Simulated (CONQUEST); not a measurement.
System: CaZn₂Sb₂, space group P-3m1 (No. 164).

Structure:
```
CELL_PARAMETERS angstrom
4.44100 0.00000 0.00000
0.00000 7.46400 0.00000
0.00000 0.00000 7.69204
ATOMIC_POSITIONS crystal
Sb 0.00000 0.74290 0.33333
Sb 0.50000 0.74290 0.83333
Sb 0.00000 0.25710 0.66667
Sb 0.50000 0.25710 0.16667
Zn 0.00000 0.36930 0.33333
Zn 0.50000 0.36930 0.83333
Zn 0.00000 0.63070 0.66667
Zn 0.50000 0.63070 0.16667
Ca 0.00000 0.00000 0.00000
Ca 0.50000 0.00000 0.50000
```

How it was computed, with CONQUEST 1.3: DFT in numerical atomic orbitals with pseudopotentials, no spin polarisation; energies at scaled volumes of the given cell, shape and fractions fixed, counted from the fit's minimum, third-order Birch-Murnaghan fit. Level: PBE.

```csv
setting,value
k mesh,6×4×4
occupations,Fermi–Dirac
smearing width,0.05 eV
potentials,PseudoDojo NC PBE
program settings,"basis DZP, grid points 48,72,72"
```

What does the calculation give for the energy and pressure against volume? The volume takes the values 23.97, 24.48, 24.99, 25.50, 26.01, 26.52, 27.03 Å³/atom.

A third-order Birch–Murnaghan fit gives V0 = 26.56 Å³/atom, B0 = 46.1 GPa and B′ = 4.5. The energy is 43.92 meV/atom at volume 23.97 Å³/atom and 1.17 meV/atom at 27.03 Å³/atom; the lowest computed point is at volume 26.52 Å³/atom (−0.03 meV/atom). The pressure falls from 6.01 GPa at volume 23.97 Å³/atom to −0.73 GPa at 27.03 Å³/atom, and changes sign near 26.54 Å³/atom.

| volume (Å³/atom) | energy (meV/atom) | pressure (GPa) |
| --- | --- | --- |
| 23.97 | 43.92 | 6.01 |
| 24.48 | 27.14 | 4.52 |
| 24.99 | 15.03 | 3.23 |
| 25.50 | 6.60 | 2.08 |
| 26.01 | 1.69 | 1.07 |
| 26.52 | −0.03 | 0.03 |
| 27.03 | 1.17 | −0.73 |

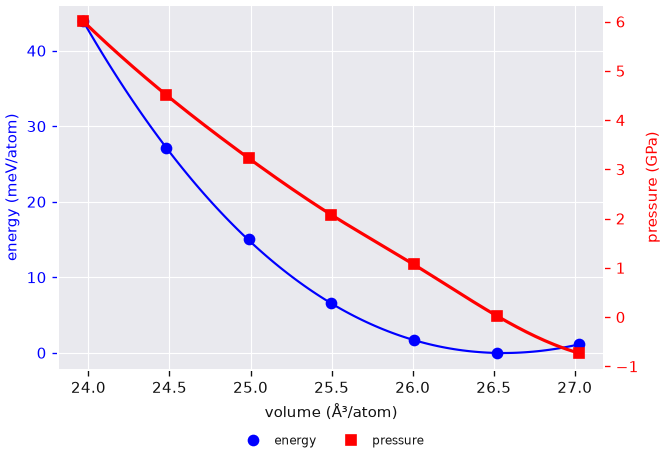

Limits of the calculation: shape and atomic fractions are frozen while scaling, which makes layered, chain and framework solids too stiff.

The PBE equation of state behind this took 21 min of wall time on one thread of Intel Xeon Platinum 8559C (Emerald Rapids). The host was shared with other jobs, which can slow a run.
